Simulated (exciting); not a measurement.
# The O K absorption edge of HgO from the Bethe–Salpeter equation

HgO, trigonal, space group P3₂21 (No. 154), with a = 3.747 Å and c = 8.899 Å. The absorbing O atom has two Hg at 2.07 Å as nearest neighbours. The O K edge comes from the Bethe–Salpeter equation on LDA bands in exciting, an all-electron program, with 37 empty bands on 4 × 4 × 2 k-points and a Lorentzian half width of 0.45 eV. The curves differ in how much of the interaction between the excited electron and the core hole they keep.

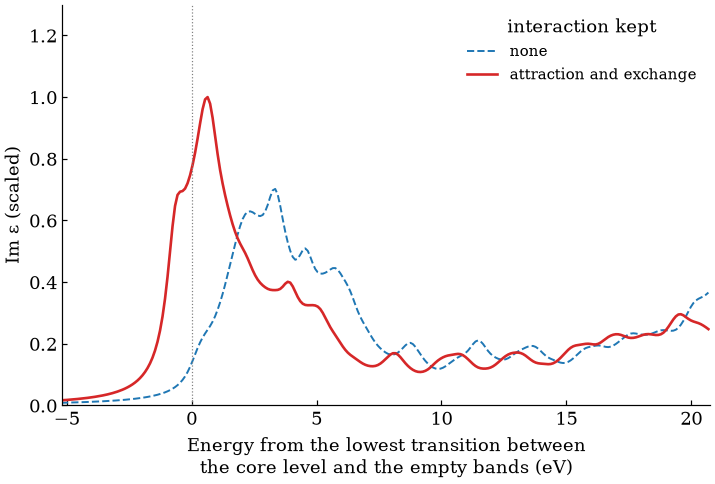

In the range drawn the curve without any interaction is highest at 3.3 eV, the one with the full interaction at 0.6 eV. Of the absorption drawn, the part below 3 eV rises from 24 to 45 %: the attraction between the electron and the hole moves weight down. The first bright line lies 0.6 eV below the plot's zero: there the electron is bound to the core hole, though the broadening merges the line with its neighbours. On 32 k-points such energies aren't converged. Leaving out the exchange part of the interaction changes the curve by at most 8 % of its height. Fine structure above the first lines is partly a ripple of the mesh. Absolute edge energies aren't given, since Kohn–Sham levels miss them by far. The structure is taken as given: this run doesn't tell whether it is the form that the compound takes at room conditions.

Unless a measurement is named, the values are calculated.

Wall times in the study that this comes from, which may hold more runs than are used here (exciting, LDA, LAPW, HgO, 6 atoms, k-mesh 4×4×2), on shared hosts:

| run | empty bands | hardware | runs | wall time |
| --- | --- | --- | --- | --- |
| SCF | – | 4 MPI ranks of Arm Neoverse V1 | 2 | 2.2 to 2.5 min each |
| core-level BSE | 37 | 4 MPI ranks of Arm Neoverse V1 | 1 | 17 min |
| independent-particle core spectrum, from stored matrix elements | 37 | 4 threads of Arm Neoverse V1 | 1 | 3 s |
| core-level BSE without exchange, from stored matrix elements | 37 | 4 threads of Arm Neoverse V1 | 1 | 9 s |

Each time is that of one step. Some steps read the files of earlier runs, which need not all be listed here.
